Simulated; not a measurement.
## Geometry relaxation, with input and output: Ir

The run: geometry relaxation of Ir (P6₃/mmc, 2 atoms in the cell). Method and program: DFT LDA, scalar-relativistic, plane waves, PAW, no spin polarisation.

The structure derives from a Materials Project entry. Figures and captions count atoms from 1; the log counts them from 0 in places.

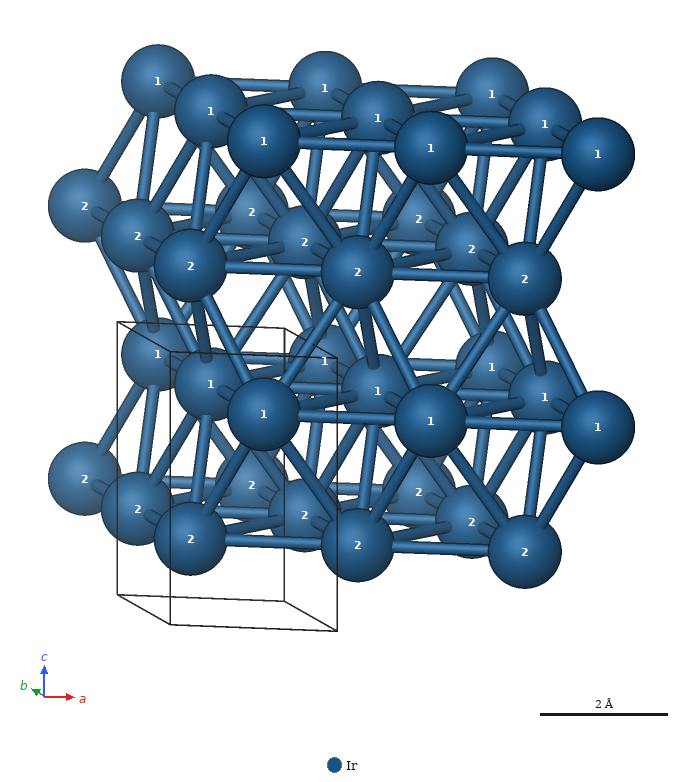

Figure 1. The starting structure (ball-and-stick view of the cell of the calculation, repeated 3 × 3 × 2, seen slightly off an axis; atoms are numbered from 1 in the order of the input). Near neighbours in the crystal (not all of them lie inside the picture): Ir has 12 Ir at 2.69 to 2.70 Å.

Input file
```yaml
crystal:
  lattice:
    - [2.69989903, 0.0, 0.0]
    - [-1.349949515, 2.3381811477, 0.0]
    - [0.0, 0.0, 4.3938523961]
  atoms:
    - { symbol: Ir, position: [0.6666666667, 0.3333333333, 0.75] }
    - { symbol: Ir, position: [0.3333333333, 0.6666666667, 0.25] }
basis:
  ecutwfc: 420
kpoints:
  mp_grid: { grid: [18, 18, 10] }
hamiltonian:
  xc: lda
scf:
  occupations: { method: gaussian, width: 0.1 }
output:
  forces: true
  stress: true
  eigenvalues: true
relax:
  adjacent_minimum: "off"
  f_tol: 0.005
  max_steps: 80
  cell: { stress_tol: 0.05 }
```

Hardware: 1 thread of AMD EPYC (Zen 3), 189 GiB of memory available, shared host.

Launched with:
```bash
dft run input.yaml --threads 1 --pin off --max-ram 3072MiB --backend cpu --events-out ev --progress --plain --runs-dir out
```

What the program printed
```
Engine: dft, x86_64-unknown-linux-gnu
Pseudopotentials: kind: paw
Pseudopotential: Ir, paw, valence charge 17, recommended cutoff 420 eV (normal), Ir.paw
Functional definition: SPW92
  exchange = slater_x
  correlation = pw_c
Crystal: 2 atoms, lattice volume = 27.738 Å³
Basis set: ecut = 420 eV, 549 PW (Γ)
Bands: 21, of which v1, the nominal top of the filled ones, is band 17 counted from 1 (16 counted from 0)
Symmetry: 24 space group operations
Space group: P63/mmc (ITA 194), of the structure as read, at distance tolerance 3.0e-5 Å
k-points: 222 of 3240
Non-local potential: Ir, projectors of the file, l = 0: 3, l = 1: 2, l = 2: 2, l = 3: 1
PAW form: soft (Blöchl's): semilocal exchange-correlation on the pseudo side does not see the compensation charge
PAW frozen core: Ir, regenerated for the run's functional, and the local potential with it (the file was generated under x = pbe(κ = 0.804, μ = 0.2195149727645171), c = pbe(β = 0.06672455060314922))
PAW one-centre angular grid: Ir, 590 points (default); XC on 64 Gauss nodes
Initial density: superposition of atomic densities (neutral atoms: chi_scale 0, normalization atom), corrected by the library's trained network
Initial wavefunctions: pseudopotential atomic-orbital guess
Functional: x = slater, c = lda
SCF iter   1: F=—  HF=-23326.634304 eV  |F-HF|=—  |Δ(HF+E_count)|=         —  Δρ=9.57e-3  dr2=6.84e-3  ethr=1.77e-3  ⟨swp⟩=4.6  Hψ=18011  notcnv=0
preconditioner: auto → none  [metal: Δε(μ)=0.015 eV  Ē_g=8.267 eV  σ=0.100 eV  W_gap=0.09  n_scr=8 (ndim 8)  ℏωp=29.9 eV  f_vac=0.000  D(μ)=1.95/eV (n_scr^D=22)  sad-step TF]
SCF iter   2: F=—  HF=-23326.635535 eV  |F-HF|=—  |Δ(HF+E_count)|=   1.23e-3  Δρ=5.43e-3  dr2=2.21e-3  ethr=2.01e-5  ⟨swp⟩=2.2  Hψ=7630  notcnv=0
SCF iter   3: F=—  HF=-23326.635791 eV  |F-HF|=—  |Δ(HF+E_count)|=   2.55e-4  Δρ=2.73e-4  dr2=9.90e-6  ethr=6.51e-6  ⟨swp⟩=2.1  Hψ=6208  notcnv=0
SCF iter   4: F=—  HF=-23326.635789 eV  |F-HF|=—  |Δ(HF+E_count)|=   1.16e-6  Δρ=7.50e-5  dr2=6.51e-7  ethr=2.91e-8  ⟨swp⟩=2.3  Hψ=7490  notcnv=0
iter 5 did not close the SCF: its close was put off for the readings that it lacked (scf_convergence_deferred on its scf_iter line)
SCF iter   5: F=-23326.635789 eV  HF=-23326.635789 eV  |F-HF|=2.84e-9  |Δ(HF+E_count)|=   3.96e-8  Δρ=1.18e-5  dr2=1.26e-8  ethr=1.91e-9  ⟨swp⟩=2.0  Hψ=6597  notcnv=0
SCF iter   6: F=-23326.635789 eV  HF=-23326.635789 eV  |F-HF|=5.68e-10  |Δ(HF+E_count)|=  1.46e-11  Δρ=3.39e-6  dr2=1.13e-9  ethr=3.71e-11  ⟨swp⟩=2.3  Hψ=14501  notcnv=0
SCF 1 converged in 6 iterations: F = -23326.635789 eV  dr2 = 1.13e-9
  greatest PAW one-centre occupation: 1.000 electrons in one spin orbital (limit 2), on the Ir atom at site 1 (counted from 0), in its partial waves of l = 0
relax step   1: F+E_penalty+E_count = -23326.63578942 eV  Δ(F+E_penalty+E_count) = +0.000e0 eV  max|allowed force component| = 1.203e-16 eV/Å  Δτ_max = 0.0000 Å  P = +0.872 GPa  Ω = 27.738 Å³  (6 SCF iters, dr2 threshold 1.00e-7 eV, accepted)
Crystal: 2 atoms, lattice volume = 27.909 Å³
Initial density: handed on by an earlier stage of this run
Initial wavefunctions: those handed on with the density
iter 1 solved again at ethr=1.29e-7 eV; its pass at ethr=3.10e-3 eV (dr2=4.37e-5 eV) is discarded
SCF iter   1: F=—  HF=-23326.635595 eV  |F-HF|=—  |Δ(HF+E_count)|=         —  Δρ=6.98e-4  dr2=4.39e-5  ethr=1.29e-7  ⟨swp⟩=2.0  Hψ=27102  notcnv=0
preconditioner: auto → none  [metal: Δε(μ)=0.003 eV  Ē_g=8.202 eV  σ=0.100 eV  W_gap=0.02  n_scr=8 (ndim 8)  ℏωp=29.8 eV  f_vac=0.000  D(μ)=1.94/eV (n_scr^D=22)]
SCF iter   2: F=—  HF=-23326.635585 eV  |F-HF|=—  |Δ(HF+E_count)|=   1.00e-5  Δρ=3.16e-4  dr2=7.10e-6  ethr=1.29e-7  ⟨swp⟩=1.8  Hψ=6054  notcnv=0
iter 3 did not close the SCF: its close was put off for the readings that it lacked (scf_convergence_deferred on its scf_iter line)
SCF iter   3: F=-23326.635583 eV  HF=-23326.635584 eV  |F-HF|=6.70e-8  |Δ(HF+E_count)|=   1.18e-6  Δρ=3.19e-5  dr2=1.30e-7  ethr=2.09e-8  ⟨swp⟩=1.7  Hψ=6031  notcnv=0
iter 4 did not close the SCF: its close was put off for the readings that it lacked (scf_convergence_deferred on its scf_iter line)
SCF iter   4: F=-23326.635584 eV  HF=-23326.635584 eV  |F-HF|=5.42e-10  |Δ(HF+E_count)|=   2.04e-8  Δρ=5.81e-6  dr2=1.94e-9  ethr=3.83e-10  ⟨swp⟩=2.4  Hψ=7621  notcnv=0
iter 5 did not close the SCF: its close was put off for the readings that it lacked (scf_convergence_deferred on its scf_iter line)
SCF iter   5: F=-23326.635584 eV  HF=-23326.635584 eV  |F-HF|=1.46e-11  |Δ(HF+E_count)|=  6.15e-10  Δρ=5.14e-7  dr2=3.33e-11  ethr=5.71e-12  ⟨swp⟩=2.1  Hψ=8025  notcnv=0
SCF iter   6: F=-23326.635584 eV  HF=-23326.635584 eV  |F-HF|=7.28e-12  |Δ(HF+E_count)|=  7.28e-12  Δρ=8.14e-8  dr2=7.19e-13  ethr=1.00e-12  ⟨swp⟩=1.0  Hψ=10212  notcnv=0
SCF 2 converged in 6 iterations: F = -23326.635584 eV  dr2 = 7.19e-13
relax step   2: F+E_penalty+E_count = -23326.63558351 eV  Δ(F+E_penalty+E_count) = +2.059e-4 eV  max|allowed force component| = 6.939e-17 eV/Å  Δτ_max = 0.0000 Å  P = -1.558 GPa  Ω = 27.909 Å³  energy of the carried Pulay correction = -4.672e-5 eV  (6 SCF iters, dr2 threshold 2.00e-7 eV, rejected (line search))
Crystal: 2 atoms, lattice volume = 27.801 Å³
iter 1 solved again at ethr=3.58e-8 eV; its pass at ethr=3.10e-3 eV (dr2=1.22e-5 eV) is discarded
SCF iter   1: F=—  HF=-23326.636292 eV  |F-HF|=—  |Δ(HF+E_count)|=         —  Δρ=2.94e-4  dr2=8.76e-6  ethr=3.58e-8  ⟨swp⟩=3.0  Hψ=24966  notcnv=0
preconditioner: auto → none  [metal: Δε(μ)=0.019 eV  Ē_g=8.243 eV  σ=0.100 eV  W_gap=0.11  n_scr=8 (ndim 8)  ℏωp=29.9 eV  f_vac=0.000  D(μ)=1.94/eV (n_scr^D=22)]
SCF iter   2: F=—  HF=-23326.636289 eV  |F-HF|=—  |Δ(HF+E_count)|=   2.52e-6  Δρ=1.33e-4  dr2=1.30e-6  ethr=2.58e-8  ⟨swp⟩=2.5  Hψ=6635  notcnv=0
SCF iter   3: F=—  HF=-23326.636288 eV  |F-HF|=—  |Δ(HF+E_count)|=   9.09e-7  Δρ=1.62e-5  dr2=3.24e-8  ethr=3.83e-9  ⟨swp⟩=1.3  Hψ=5265  notcnv=0
SCF iter   4: F=—  HF=-23326.636288 eV  |F-HF|=—  |Δ(HF+E_count)|=  1.09e-11  Δρ=2.37e-6  dr2=3.35e-10  ethr=9.54e-11  ⟨swp⟩=2.1  Hψ=6799  notcnv=0
iter 5 did not close the SCF: its close was put off for the readings that it lacked (scf_convergence_deferred on its scf_iter line)
SCF iter   5: F=-23326.636288 eV  HF=-23326.636288 eV  |F-HF|=3.64e-12  |Δ(HF+E_count)|=  1.78e-10  Δρ=1.97e-7  dr2=6.27e-12  ethr=1.00e-12  ⟨swp⟩=2.5  Hψ=8300  notcnv=0
SCF iter   6: F=-23326.636288 eV  HF=-23326.636288 eV  |F-HF|=0.00e0  |Δ(HF+E_count)|=  3.64e-12  Δρ=3.21e-8  dr2=1.30e-13  ethr=1.00e-12  ⟨swp⟩=4.0  Hψ=19180  notcnv=0
SCF 3 converged in 6 iterations: F = -23326.636288 eV  dr2 = 1.30e-13
relax step   3: F+E_penalty+E_count = -23326.63628836 eV  Δ(F+E_penalty+E_count) = -4.989e-4 eV  max|allowed force component| = 7.864e-17 eV/Å  Δτ_max = 0.0000 Å  P = -0.028 GPa  Ω = 27.801 Å³  energy of the carried Pulay correction = -1.701e-5 eV  (6 SCF iters, accepted)
Initial wavefunctions: pseudopotential atomic-orbital guess (no wavefunctions were taken with the density)
iter 1 solved again at ethr=7.42e-9 eV; its pass at ethr=3.10e-3 eV (dr2=2.52e-6 eV) is discarded
SCF iter   1: F=—  HF=-23326.636304 eV  |F-HF|=—  |Δ(HF+E_count)|=         —  Δρ=1.26e-4  dr2=9.26e-8  ethr=7.42e-9  ⟨swp⟩=3.3  Hψ=32066  notcnv=0
SCF iter   2: F=—  HF=-23326.636305 eV  |F-HF|=—  |Δ(HF+E_count)|=   1.02e-6  Δρ=6.30e-5  dr2=2.30e-8  ethr=2.72e-10  ⟨swp⟩=1.1  Hψ=4694  notcnv=0
SCF iter   3: F=—  HF=-23326.636306 eV  |F-HF|=—  |Δ(HF+E_count)|=   3.17e-7  Δρ=6.94e-7  dr2=9.79e-11  ethr=6.76e-11  ⟨swp⟩=1.0  Hψ=4662  notcnv=0
iter 4 did not close the SCF: its close was put off for the readings that it lacked (scf_convergence_deferred on its scf_iter line)
SCF iter   4: F=-23326.636306 eV  HF=-23326.636306 eV  |F-HF|=3.64e-12  |Δ(HF+E_count)|=  3.27e-11  Δρ=1.11e-7  dr2=1.52e-12  ethr=1.00e-12  ⟨swp⟩=2.4  Hψ=6636  notcnv=0
iter 5 did not close the SCF: its close was put off for the readings that it lacked (scf_convergence_deferred on its scf_iter line)
SCF iter   5: F=-23326.636306 eV  HF=-23326.636306 eV  |F-HF|=2.18e-11  |Δ(HF+E_count)|=  2.55e-11  Δρ=1.85e-8  dr2=3.39e-14  ethr=1.00e-12  ⟨swp⟩=1.0  Hψ=4662  notcnv=0
iter 6 did not close the SCF: its close was put off for the readings that it lacked (scf_convergence_deferred on its scf_iter line)
SCF iter   6: F=-23326.636306 eV  HF=-23326.636306 eV  |F-HF|=3.64e-12  |Δ(HF+E_count)|=  2.55e-11  Δρ=1.80e-9  dr2=4.22e-16  ethr=1.00e-12  ⟨swp⟩=1.0  Hψ=4662  notcnv=0
iter 7 did not close the SCF: its close was put off for the readings that it lacked (scf_convergence_deferred on its scf_iter line)
SCF iter   7: F=-23326.636306 eV  HF=-23326.636306 eV  |F-HF|=2.18e-11  |Δ(HF+E_count)|=  2.18e-11  Δρ=3.03e-10  dr2=1.40e-17  ethr=1.00e-12  ⟨swp⟩=1.0  Hψ=4662  notcnv=0
SCF iter   8: F=-23326.636306 eV  HF=-23326.636306 eV  |F-HF|=7.28e-12  |Δ(HF+E_count)|=  1.46e-11  Δρ=6.36e-11  dr2=7.47e-19  ethr=1.00e-12  ⟨swp⟩=1.3  Hψ=10434  notcnv=0
SCF 4 converged in 8 iterations: F = -23326.636306 eV  dr2 = 7.47e-19
relax step   4: F+E_penalty+E_count = -23326.63630567 eV  Δ(F+E_penalty+E_count) = -1.731e-5 eV  max|allowed force component| = 9.252e-17 eV/Å  Δτ_max = 0.0000 Å  P = -0.029 GPa  Ω = 27.801 Å³  stress off target by 3.69e-2 GPa  SCF on the basis re-selected at this cell (its energy is not comparable with the rows above)  (8 SCF iters)
```

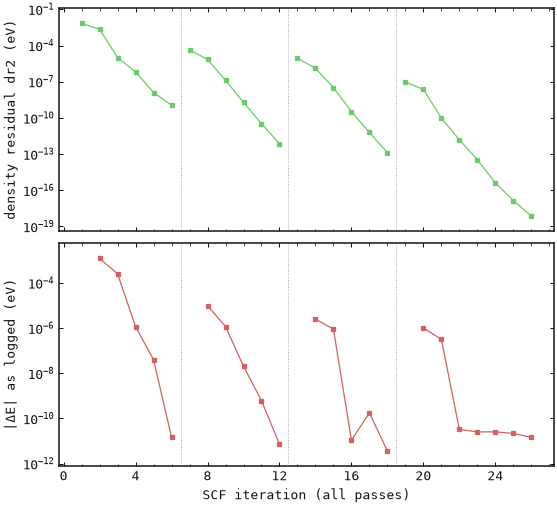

Figure 2. Convergence of the self-consistent field: density residual dr2 and size of the energy change against the SCF iteration. The dotted lines part the SCF passes of the relaxation: geometry steps, rejected trials and re-solves on a re-selected basis. The passes take 6, 6, 6 and 8 iterations.

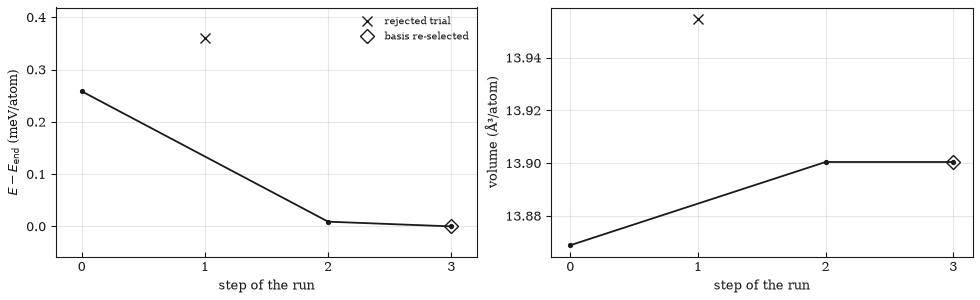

Figure 3. Progress of the relaxation, step by step (the first geometry is step 0 here and step 1 in the log). The atoms keep their places relative to the cell (all moves are under 0.005 Å). Cell: a = b 2.700 → 2.705 Å (+0.2 %), c 4.394 → 4.386 Å (−0.2 %). Volume +0.2 %. Among the contacts that change: Ir1–Ir1 2.700 → 2.705 Å. The space group stays P6_3/mmc (No. 194). Over 2 geometry steps the energy falls by 0.2 meV per atom. All forces vanish by symmetry, so only the cell relaxes. Pressure: 0.87 GPa at the start and −0.03 GPa at the end. The line search rejected the trial step at point 1 (counted from 0) and went back. A last SCF at the same geometry on a re-selected plane-wave basis shifts the energy by next to nothing (0.0 meV per atom). (Atoms are counted from 1 in the order of the input.)

```
basis re-selected at this cell: Δ(F+E_penalty+E_count) = -1.731e-5 eV, ΔP = -0.001 GPa vs the last step (what re-selecting the basis moved, of the pressure what is left beyond the Pulay correction that the steps carried, after the strain that the cell walked since its last selection, with what the two solves' SCF thresholds leave and, on support functions, any second-order correction that the steps lacked; it is no measure of the basis error at this ecutwfc). This SCF's stress stands 3.69e-2 GPa from its target on what of the cell is left free (relax.cell.stress_tol is 5.00e-2 GPa) and its largest allowed force component is 9.25e-17 eV/Å (relax.f_tol is 5.00e-3 eV/Å): within both
SCF converged after 8 iterations
Free energy (F): -23326.636306 eV
Harris-Foulkes:  -23326.636306 eV  (|F-HF|=7.28e-12)
Internal energy: -23326.626622 eV  (E = F + TS)
E sigma→0 (E₀):  -23326.631464 eV
Entropy (-TS):   -0.009684 eV (-4.842 meV/atom)
Fermi energy:    26.174257 eV
--- Per-component energies (eV) ---
  E_band       = -159.970137
  E_kinetic    = 1249.378044
  E_local      = -2103.087424  (includes V_loc(G=0)·N_el)
  E_nonlocal   = 159.611178
  E_hartree    = 805.957114
  E_xc         = -533.899847
  E_vxc        = -601.143411  (∫ρ·V_xc dr)
  E_paw        = -17906.698846  (= ΣΔE_a)
  E_vpaw       = -476.642836  (= ΣTr[D̂ρ^β])
  E_aug_tail   = 0.000084  (compensation charges beyond the density's cutoff)
  E_ewald      = -4998.710129
  E_core_change = 0.823204  (= ΣΔE_core)
  E_smearing   = -0.009684  (= −TS)
  E_closure    = 0.000000  (closes the sum)
  Σ components = -23326.636306   (vs F -23326.636306, Δ=0.00e0)
--- Forces (eV/Å), atoms counted from 1 ---
  atom   1  Ir    -0.00000000     0.00000000     0.00000000
  atom   2  Ir    -0.00000000    -0.00000000     0.00000000
  max |Σ_I F_I| component: 4.63e-17 eV/Å
--- Stress (GPa, compression-positive) ---
       -0.025160       0.000000      -0.000000
        0.000000      -0.025160       0.000000
       -0.000000       0.000000      -0.036913
  P = ⅓ Tr σ = -0.0291 GPa (-0.291 kbar)
--- Band table (eV; the first three rows and the last of 222) ---
  k-point 0: bands = ["-66.9387", "-66.8647", "-24.1904", "-23.4441", "-23.4441", "-23.3317", "-23.3206", "-23.3206", "14.6989", "17.7485", "22.0792", "22.1812", "22.1812", "22.8646", "22.8646", "23.6960", "23.6960", "25.3105", "26.4511", "26.4511", "33.3619"]
  k-point 1: bands = ["-66.9369", "-66.8665", "-24.1703", "-23.4411", "-23.4411", "-23.3537", "-23.3236", "-23.3236", "14.8152", "17.7582", "22.0239", "22.1260", "22.1260", "22.8025", "22.8025", "23.8435", "23.8435", "24.8732", "26.4503", "26.4503", "33.9613"]
  k-point 2: bands = ["-66.9317", "-66.8718", "-24.1116", "-23.4324", "-23.4324", "-23.4172", "-23.3325", "-23.3325", "15.1543", "17.7668", "21.8755", "22.0234", "22.0234", "22.6394", "22.6394", "23.8786", "24.2144", "24.2144", "26.4207", "26.4207", "35.4515"]
  k-point 221: bands = ["-66.8499", "-66.8499", "-24.0044", "-24.0044", "-23.8220", "-23.8220", "-23.4868", "-23.4868", "19.6408", "19.6408", "20.5308", "20.5308", "21.8873", "21.8873", "23.6633", "23.6633", "26.4758", "26.4758", "33.4498", "33.4498", "34.0767"]
--- Relaxed structure (3 steps of the walk, 2 accepted, 1 SCFs on fresh bases) ---
  F+E_penalty+E_count = -23326.63630567 eV   max|allowed force component| = 9.252e-17 eV/Å   (the final SCF, on the basis selected at the relaxed cell)
  cell:  # Å, volume = 27.8009 Å³
    - [2.7053536122325426, 0.0, 0.0]
    - [-1.3526768061162713, 2.3429049544133775, 0.0]
    - [0.0, 0.0, 4.386113726717972]
  atoms:
    - { symbol: Ir, position: [0.6666666666666666, 0.3333333333333333, 0.7500000000000001] }
    - { symbol: Ir, position: [0.3333333333333333, 0.6666666666666666, 0.25] }
```

Trajectory as extended XYZ (Å, eV, eV/Å), 4 frames, from step=1 to step=4
```
2
Lattice="2.6999 0.0000 0.0000 -1.3499 2.3382 0.0000 0.0000 0.0000 4.3939" Properties=species:S:1:pos:R:3:forces:R:3 step=1 energy=-23326.63579 pressure_GPa=0.87
Ir    1.3499    0.7794    3.2954    0.0000   0.0000   0.0000
Ir    0.0000    1.5588    1.0985    0.0000   0.0000   0.0000
2
Lattice="2.7111 0.0000 0.0000 -1.3555 2.3479 0.0000 0.0000 0.0000 4.3847" Properties=species:S:1:pos:R:3:forces:R:3 step=2 energy=-23326.63558 pressure_GPa=-1.56 accepted=F
Ir    1.3555    0.7826    3.2885    0.0000   0.0000   0.0000
Ir    0.0000    1.5652    1.0962    0.0000   0.0000   0.0000
2
Lattice="2.7054 0.0000 0.0000 -1.3527 2.3429 0.0000 0.0000 0.0000 4.3861" Properties=species:S:1:pos:R:3:forces:R:3 step=3 energy=-23326.63629 pressure_GPa=-0.03
Ir    1.3527    0.7810    3.2896    0.0000   0.0000   0.0000
Ir    0.0000    1.5619    1.0965    0.0000   0.0000   0.0000
2
Lattice="2.7054 0.0000 0.0000 -1.3527 2.3429 0.0000 0.0000 0.0000 4.3861" Properties=species:S:1:pos:R:3:forces:R:3 step=4 energy=-23326.63631 pressure_GPa=-0.03
Ir    1.3527    0.7810    3.2896    0.0000   0.0000   0.0000
Ir    0.0000    1.5619    1.0965    0.0000   0.0000   0.0000
```

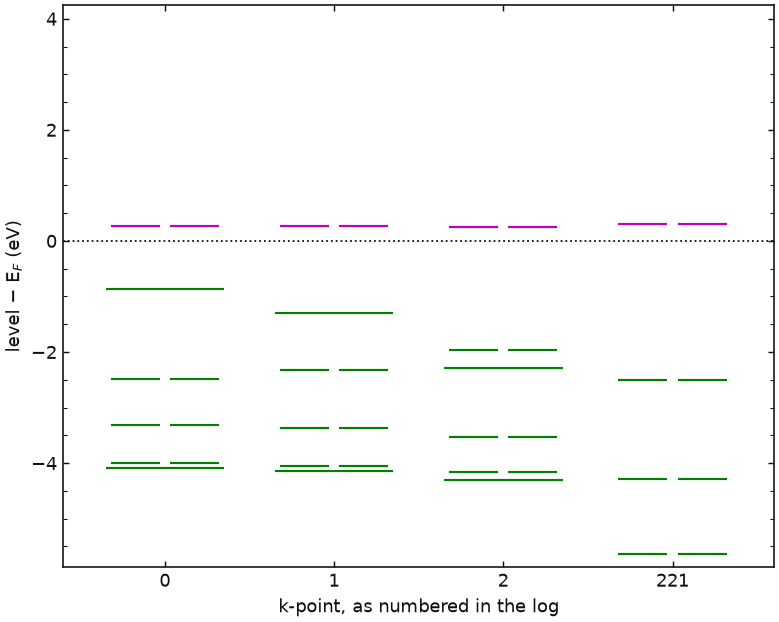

Figure 4. Kohn–Sham levels near the Fermi level (dotted) at the few k-points that the log prints; levels within 0.02 eV of each other stand side by side. The system is metallic on the full mesh.

Summary

- outcome: converged
- space group (tolerance 0.01 Å): P6₃/mmc (194)
- electrons treated: 34
- free energy: −23326.6363 eV
- Fermi energy: 26.174 eV
- gap on the k-point mesh: none (metallic)
- pressure: −0.03 GPa
- final volume: 27.80 Å³
- largest force (length of the vector) at the end: under 0.001 eV/Å
- final cell: a = 2.705 Å, b = 2.705 Å, c = 4.386 Å, α = 90.00°, β = 90.00°, γ = 120.00°
- wall time: 54 s
- peak memory: 0.41 GiB

Notes

Spin–orbit coupling is left out, which matters for Ir.
